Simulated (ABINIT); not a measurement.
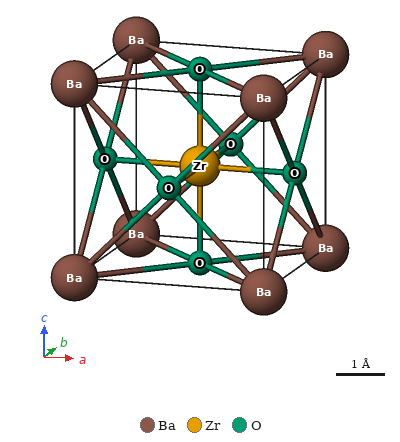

**Figure 1.** The structure (ball-and-stick view of the cell of the calculation, seen slightly off an axis). An atom can appear more than once, as a periodic image.

## Dielectric calculation of BaZrO3 (part 1 of 3)

System: BaZrO3 (5 atoms in the cell).
Method: Kohn-Sham DFT of a periodic cell, PBE, PseudoDojo NC SR PBE v0.4.1 standard, no spin polarisation (ABINIT 10.8.3).

The structure derives from an entry of the Crystallography Open Database.

## The input
```
# Datasets
ndtset 3

# Pseudopotentials
pp_dirpath "./"
pseudos "Ba.upf, Zr.upf, O.upf"

# Structure
acell 4.22892041 4.22892041 4.22892041 Angstrom
rprim
     1.0000000000     0.0000000000     0.0000000000
     0.0000000000     1.0000000000     0.0000000000
     0.0000000000     0.0000000000     1.0000000000
ntypat 3
znucl 56 40 8
natom 5
typat 1 2 3 3 3
chkprim 0
chksymtnons 0
tolsym 1.0e-6
xred
            0.0            0.0            0.0
            1/2            1/2            1/2
            1/2            1/2            0.0
            1/2            0.0            1/2
            0.0            1/2            1/2

# Plane-wave basis
ecut 1142.878222 eV
ecutsm 0.5

# k points
ngkpt 4 4 4
nshiftk 1
shiftk 0.5 0.5 0.5

# Exchange and correlation
ixc 11

# Bands and occupations
nband 20
occopt 1

# SCF cycle
nstep 80
diemac 6.0

# Output
prteig 0
prtebands 0
prtwf 0
prtden 0
prtpot 0

# Dataset 1: ground state
kptopt1 1
tolvrs1 1.0e-15
prtwf1 1

# Dataset 2: derivatives of the wave functions by k
iscf2 -3
rfelfd2 2
rfdir2 1 1 1
getwfk2 1
kptopt2 2
nqpt2 1
qpt2 0.0 0.0 0.0
tolwfr2 1.0e-18
prtwf2 1

# Dataset 3: response at q = 0 to electric field
rfelfd3 3
rfdir3 1 1 1
getwfk3 1
getddk3 2
kptopt3 2
nqpt3 1
qpt3 0.0 0.0 0.0
tolvrs3 1.0e-9
```

## File mrgddb.in
```
merged_DDB
BaZrO3
2
runo_DS1_DDB
runo_DS3_DDB
```

## File anaddb.abi
```
ddb_filepath "merged_DDB"
output_file "anaddb.abo"
outdata_prefix "ana"
asr 1
chneut 1
dipdip 1
dieflag 2
enunit 0
```

Machine: 1 thread of Arm Neoverse V1, 112 GiB of memory available, shared host.

Launch command:
```bash
abinit run.abi > log 2>&1
mrgddb < mrgddb.in > mrgddb.log 2>&1
anaddb anaddb.abi > anaddb.log 2>&1
```

## Output
```
.Version 10.8.3 of ABINIT
 DATASET    1 : space group Pm -3 m (#221); Bravais cP (primitive cubic)
================================================================================
 Values of the parameters that define the memory need for DATASET  1.
     intxc =       0    ionmov =       0      iscf =       7    lmnmax =       6
     lnmax =       6     mgfft =      48  mpssoang =       3    mqgrid =    3001
     natom =       5  nloc_mem =       1    nspden =       1   nspinor =       1
    nsppol =       1      nsym =      48    n1xccc =    2501    ntypat =       3
    occopt =       1   xclevel =       2
       mpw =        6658          nfft =      110592          nkpt =           4
================================================================================
================================================================================

 DATASET    2 : space group Pm -3 m (#221); Bravais cP (primitive cubic)
================================================================================
 Values of the parameters that define the memory need for DATASET  2 (RF).
     intxc =       0      iscf =      -3    lmnmax =       6     lnmax =       6
     mgfft =      48  mpssoang =       3    mqgrid =    3001     natom =       5
  nloc_mem =       1    nspden =       1   nspinor =       1    nsppol =       1
      nsym =      48    n1xccc =    2501    ntypat =       3    occopt =       1
   xclevel =       2
      nfft =      110592          nkpt =          32
================================================================================
================================================================================

 DATASET    3 : space group Pm -3 m (#221); Bravais cP (primitive cubic)
================================================================================
 Values of the parameters that define the memory need for DATASET  3 (RF).
     intxc =       0      iscf =       7    lmnmax =       6     lnmax =       6
     mgfft =      48  mpssoang =       3    mqgrid =    3001     natom =       5
  nloc_mem =       1    nspden =       1   nspinor =       1    nsppol =       1
      nsym =      48    n1xccc =    2501    ntypat =       3    occopt =       1
   xclevel =       2
      nfft =      110592          nkpt =          32
================================================================================
================================================================================

--------------------------------------------------------------------------------
------------- Echo of variables that govern the present computation ------------
--------------------------------------------------------------------------------
 -outvars: echo values of preprocessed input variables --------
            acell      7.9915013832E+00  7.9915013832E+00  7.9915013832E+00 Bohr
              amu      1.37327000E+02  9.12240000E+01  1.59994000E+01
          chkprim           0
      chksymtnons           0
           diemac      6.00000000E+00
             ecut      4.20000000E+01 Hartree
           ecutsm      5.00000000E-01 Hartree
           getddk1          0
           getddk2          0
           getddk3          2
           getwfk1          0
           getwfk2          1
           getwfk3          1
             iscf1          7
             iscf2         -3
             iscf3          7
              ixc          11
           jdtset        1    2    3
           kptopt1          1
           kptopt2          2
           kptopt3          2
         kptrlatt        4    0    0      0    4    0      0    0    4
          kptrlen      3.19660055E+01
            natom           5
            nband1         20
            nband2         20
            nband3         20
           ndtset           3
            ngfft          48      48      48
             nkpt1          4
             nkpt2         32
             nkpt3         32
             nqpt1          0
             nqpt2          1
             nqpt3          1
            nstep          80
             nsym          48
           ntypat           3
        optdriver1          0
        optdriver2          1
        optdriver3          1
           prtden           0
        prtebands           0
           prteig           0
            prtwf1          1
            prtwf2          1
            prtwf3          0
           rfelfd1          0
           rfelfd2          2
           rfelfd3          3
           shiftk      5.00000000E-01  5.00000000E-01  5.00000000E-01
          spgroup         221
           tolsym      1.00000000E-06
           tolvrs1     1.00000000E-15
           tolvrs2     0.00000000E+00
           tolvrs3     1.00000000E-09
           tolwfr1     0.00000000E+00
           tolwfr2     1.00000000E-18
           tolwfr3     0.00000000E+00
            typat      1  2  3  3  3
           xangst      0.0000000000E+00  0.0000000000E+00  0.0000000000E+00
                       2.1144602050E+00  2.1144602050E+00  2.1144602050E+00
                       2.1144602050E+00  2.1144602050E+00  0.0000000000E+00
                       2.1144602050E+00  0.0000000000E+00  2.1144602050E+00
                       0.0000000000E+00  2.1144602050E+00  2.1144602050E+00
            xcart      0.0000000000E+00  0.0000000000E+00  0.0000000000E+00
                       3.9957506916E+00  3.9957506916E+00  3.9957506916E+00
                       3.9957506916E+00  3.9957506916E+00  0.0000000000E+00
                       3.9957506916E+00  0.0000000000E+00  3.9957506916E+00
                       0.0000000000E+00  3.9957506916E+00  3.9957506916E+00
             xred      0.0000000000E+00  0.0000000000E+00  0.0000000000E+00
                       5.0000000000E-01  5.0000000000E-01  5.0000000000E-01
                       5.0000000000E-01  5.0000000000E-01  0.0000000000E+00
                       5.0000000000E-01  0.0000000000E+00  5.0000000000E-01
                       0.0000000000E+00  5.0000000000E-01  5.0000000000E-01
            znucl       56.00000   40.00000    8.00000

================================================================================

 chkinp: Checking input parameters for consistency, jdtset=   1.

 chkinp: Checking input parameters for consistency, jdtset=   2.

 chkinp: Checking input parameters for consistency, jdtset=   3.

================================================================================
== DATASET  1 ==================================================================

--- !DatasetInfo
iteration_state: {dtset: 1, }
dimensions: {natom: 5, nkpt: 4, mband: 20, nsppol: 1, nspinor: 1, nspden: 1, mpw: 6658, }
cutoff_energies: {ecut:  42.0, pawecutdg:  -1.0, }
electrons: {nelect:   4.00000000E+01, charge:   0.00000000E+00, occopt:   1.00000000E+00, tsmear:   1.00000000E-02, }
meta: {optdriver: 0, ionmov: 0, optcell: 0, iscf: 7, paral_kgb: 0, }
...

 Exchange-correlation functional for the present dataset will be:
  GGA: Perdew-Burke-Ernzerhof functional - ixc=11
  J.P.Perdew, K.Burke, M.Ernzerhof, PRL 77, 3865 (1996)

 Real(R)+Recip(G) space primitive vectors, cartesian coordinates (Bohr,Bohr^-1):
 R(1)=  7.9915014  0.0000000  0.0000000  G(1)=  0.1251329  0.0000000  0.0000000
 R(2)=  0.0000000  7.9915014  0.0000000  G(2)=  0.0000000  0.1251329  0.0000000
 R(3)=  0.0000000  0.0000000  7.9915014  G(3)=  0.0000000  0.0000000  0.1251329
 Unit cell volume ucvol=  5.1037000E+02 bohr^3
 Angles (23,13,12)=  9.00000000E+01  9.00000000E+01  9.00000000E+01 degrees

 getcut: wavevector=  0.0000  0.0000  0.0000  ngfft=  48  48  48
         ecut(hartree)=     42.000   => boxcut(ratio)=   2.05884

--- Pseudopotential description ------------------------------------------------
- pspini: atom type   1  psp file is ./Ba.upf
  56.00000  10.00000  171031                  znucl, zion, pspdat
12 -101130 2 -1 1958                          pspcod,pspxc,lmax,lloc,mmax
     nproj     2     2     2

- pspini: atom type   2  psp file is ./Zr.upf
  40.00000  12.00000  171031                  znucl, zion, pspdat
12 -101130 2 -1 1622                          pspcod,pspxc,lmax,lloc,mmax
     nproj     2     2     2

- pspini: atom type   3  psp file is ./O.upf
   8.00000   6.00000  171031                  znucl, zion, pspdat
12 -101130 2 -1 936                           pspcod,pspxc,lmax,lloc,mmax
     nproj     2     2     1

   2.56546439E+03                                ecore*ucvol(ha*bohr**3)
--------------------------------------------------------------------------------

================================================================================

--- !BeginCycle
iteration_state: {dtset: 1, }
solver: {iscf: 7, nstep: 80, nline: 4, wfoptalg: 0, }
tolerances: {tolvrs: 1.00E-15, }
...

     iter   Etot(hartree)      deltaE(h)  residm     vres2
 ETOT  1  -128.24683946613    -1.282E+02 1.658E-01 8.652E+02
 ETOT  2  -128.38335947877    -1.365E-01 3.788E-02 9.123E+02
 ETOT  3  -128.64832824886    -2.650E-01 2.814E-03 1.480E+02
 ETOT  4  -128.68616341816    -3.784E-02 2.113E-04 2.157E+00
 ETOT  5  -128.68548888588     6.745E-04 1.084E-05 4.284E+00
 ETOT  6  -128.68655466032    -1.066E-03 4.522E-06 1.936E-02
 ETOT  7  -128.68655824525    -3.585E-06 4.108E-07 4.120E-03
 ETOT  8  -128.68655840542    -1.602E-07 5.154E-08 1.147E-03
 ETOT  9  -128.68655871886    -3.134E-07 1.742E-09 4.286E-05
 ETOT 10  -128.68655872552    -6.661E-09 2.784E-10 2.655E-06
 ETOT 11  -128.68655872607    -5.490E-10 1.079E-11 5.056E-08
 ETOT 12  -128.68655872609    -2.103E-11 1.944E-13 1.626E-08
 ETOT 13  -128.68655872608     9.152E-12 9.221E-14 1.174E-09
 ETOT 14  -128.68655872609    -1.035E-11 1.935E-15 2.571E-11
 ETOT 15  -128.68655872609     3.780E-12 3.922E-16 2.034E-12
 ETOT 16  -128.68655872608     3.865E-12 5.757E-18 1.421E-13
 ETOT 17  -128.68655872608     1.705E-13 7.543E-19 2.026E-14
 ETOT 18  -128.68655872609    -3.610E-12 7.755E-20 4.477E-16

 At SCF step   18       vres2   =  4.48E-16 < tolvrs=  1.00E-15 =>converged.

 Cartesian components of stress tensor (hartree/bohr^3)
  sigma(1 1)=  1.28405565E-06  sigma(3 2)=  0.00000000E+00
  sigma(2 2)=  1.28405565E-06  sigma(3 1)=  0.00000000E+00
  sigma(3 3)=  1.28405565E-06  sigma(2 1)=  0.00000000E+00

--- !ResultsGS
iteration_state: {dtset: 1, }
comment   : Summary of ground state results
lattice_vectors:
- [  7.9915014,   0.0000000,   0.0000000, ]
- [  0.0000000,   7.9915014,   0.0000000, ]
- [  0.0000000,   0.0000000,   7.9915014, ]
lattice_lengths: [   7.99150,    7.99150,    7.99150, ]
lattice_angles: [ 90.000,  90.000,  90.000, ] # degrees, (23, 13, 12)
lattice_volume:   5.1037000E+02
convergence: {deltae: -3.610E-12, res2:  4.477E-16, residm:  7.755E-20, diffor: null, }
etotal    :  -1.28686559E+02
entropy   :   0.00000000E+00
fermie    :   2.20841714E-01
cartesian_stress_tensor: # hartree/bohr^3
- [  1.28405565E-06,   0.00000000E+00,   0.00000000E+00, ]
- [  0.00000000E+00,   1.28405565E-06,   0.00000000E+00, ]
- [  0.00000000E+00,   0.00000000E+00,   1.28405565E-06, ]
pressure_GPa:  -3.7778E-02
xred      :
- [  0.0000E+00,   0.0000E+00,   0.0000E+00, Ba]
- [  5.0000E-01,   5.0000E-01,   5.0000E-01, Zr]
- [  5.0000E-01,   5.0000E-01,   0.0000E+00,  O]
- [  5.0000E-01,   0.0000E+00,   5.0000E-01,  O]
- [  0.0000E+00,   5.0000E-01,   5.0000E-01,  O]
cartesian_forces: # hartree/bohr
- [ -0.00000000E+00,  -0.00000000E+00,  -0.00000000E+00, ]
- [ -0.00000000E+00,  -0.00000000E+00,  -0.00000000E+00, ]
- [ -0.00000000E+00,  -0.00000000E+00,  -0.00000000E+00, ]
- [ -0.00000000E+00,  -0.00000000E+00,  -0.00000000E+00, ]
- [ -0.00000000E+00,  -0.00000000E+00,  -0.00000000E+00, ]
force_length_stats: {min:   0.00000000E+00, max:   0.00000000E+00, mean:   0.00000000E+00, }
...

 Integrated electronic density in atomic spheres:
 ------------------------------------------------
 Atom  Sphere_radius  Integrated_density
    1        2.00000          5.20451865
    2        2.00000          8.25093139
    3        2.00000          6.19494112
    4        2.00000          6.19494112
    5        2.00000          6.19494112
================================================================================

 ----iterations are completed or convergence reached----

 Mean square residual over all n,k,spin=   18.254E-21; max=  77.555E-21
 reduced coordinates (array xred) for    5 atoms
       0.000000000000      0.000000000000      0.000000000000
       0.500000000000      0.500000000000      0.500000000000
       0.500000000000      0.500000000000      0.000000000000
       0.500000000000      0.000000000000      0.500000000000
       0.000000000000      0.500000000000      0.500000000000
 rms dE/dt=  0.0000E+00; max dE/dt=  0.0000E+00; dE/dt below (all hartree)
    1       0.000000000000      0.000000000000      0.000000000000
    2       0.000000000000      0.000000000000      0.000000000000
    3       0.000000000000      0.000000000000      0.000000000000
    4       0.000000000000      0.000000000000      0.000000000000
    5       0.000000000000      0.000000000000      0.000000000000

 cartesian coordinates (angstrom) at end:
    1      0.00000000000000     0.00000000000000     0.00000000000000
    2      2.11446020500000     2.11446020500000     2.11446020500000
    3      2.11446020500000     2.11446020500000     0.00000000000000
    4      2.11446020500000     0.00000000000000     2.11446020500000
    5      0.00000000000000     2.11446020500000     2.11446020500000

 cartesian forces (hartree/bohr) at end:
    1     -0.00000000000000    -0.00000000000000    -0.00000000000000
    2     -0.00000000000000    -0.00000000000000    -0.00000000000000
    3     -0.00000000000000    -0.00000000000000    -0.00000000000000
    4     -0.00000000000000    -0.00000000000000    -0.00000000000000
    5     -0.00000000000000    -0.00000000000000    -0.00000000000000
 frms,max,avg= 0.0000000E+00 0.0000000E+00   0.000E+00  0.000E+00  0.000E+00 h/b

 cartesian forces (eV/Angstrom) at end:
    1     -0.00000000000000    -0.00000000000000    -0.00000000000000
    2     -0.00000000000000    -0.00000000000000    -0.00000000000000
    3     -0.00000000000000    -0.00000000000000    -0.00000000000000
    4     -0.00000000000000    -0.00000000000000    -0.00000000000000
    5     -0.00000000000000    -0.00000000000000    -0.00000000000000
 frms,max,avg= 0.0000000E+00 0.0000000E+00   0.000E+00  0.000E+00  0.000E+00 e/A
 length scales=  7.991501383162  7.991501383162  7.991501383162 bohr
              =  4.228920410000  4.228920410000  4.228920410000 angstroms
 Fermi (or HOMO) energy (hartree) =   0.22084   Average Vxc (hartree)=  -0.39878
 Eigenvalues (hartree) for nkpt=   4  k points:
 kpt#   1, nband= 20, wtk=  0.12500, kpt=  0.1250  0.1250  0.1250 (reduced coord)
  -1.50680   -0.70904   -0.70428   -0.70428   -0.70027   -0.36768   -0.35611   -0.35611
  -0.15934   -0.15934   -0.15436    0.15117    0.16441    0.16441    0.17194    0.17194
   0.19293    0.19636    0.20564    0.20564
 prteigrs : prtvol=0 or 1, do not print more k-points.

--- !EnergyTerms
iteration_state     : {dtset: 1, }
comment             : Components of total free energy in Hartree
kinetic             :  5.40351720108906E+01
hartree             :  2.51195563704800E+01
xc                  : -2.93625198927561E+01
Ewald energy        : -9.81147614384239E+01
psp_core            :  5.02667555082145E+00
local_psp           : -8.65570953686069E+01
non_local_psp       :  1.16641404150874E+00
total_energy        : -1.28686558726086E+02
total_energy_eV     : -3.50173965416165E+03
band_energy         : -8.80959081437814E+00
...

 Cartesian components of stress tensor (hartree/bohr^3)
  sigma(1 1)=  1.28405565E-06  sigma(3 2)=  0.00000000E+00
  sigma(2 2)=  1.28405565E-06  sigma(3 1)=  0.00000000E+00
  sigma(3 3)=  1.28405565E-06  sigma(2 1)=  0.00000000E+00

-Cartesian components of stress tensor (GPa)         [Pressure= -3.7778E-02 GPa]
- sigma(1 1)=  3.77782216E-02  sigma(3 2)=  0.00000000E+00
- sigma(2 2)=  3.77782216E-02  sigma(3 1)=  0.00000000E+00
- sigma(3 3)=  3.77782216E-02  sigma(2 1)=  0.00000000E+00
```

The ABINIT run behind this (5 atoms in its input) took 14 min of wall time on one thread of Arm Neoverse V1. The machine was shared with other jobs.
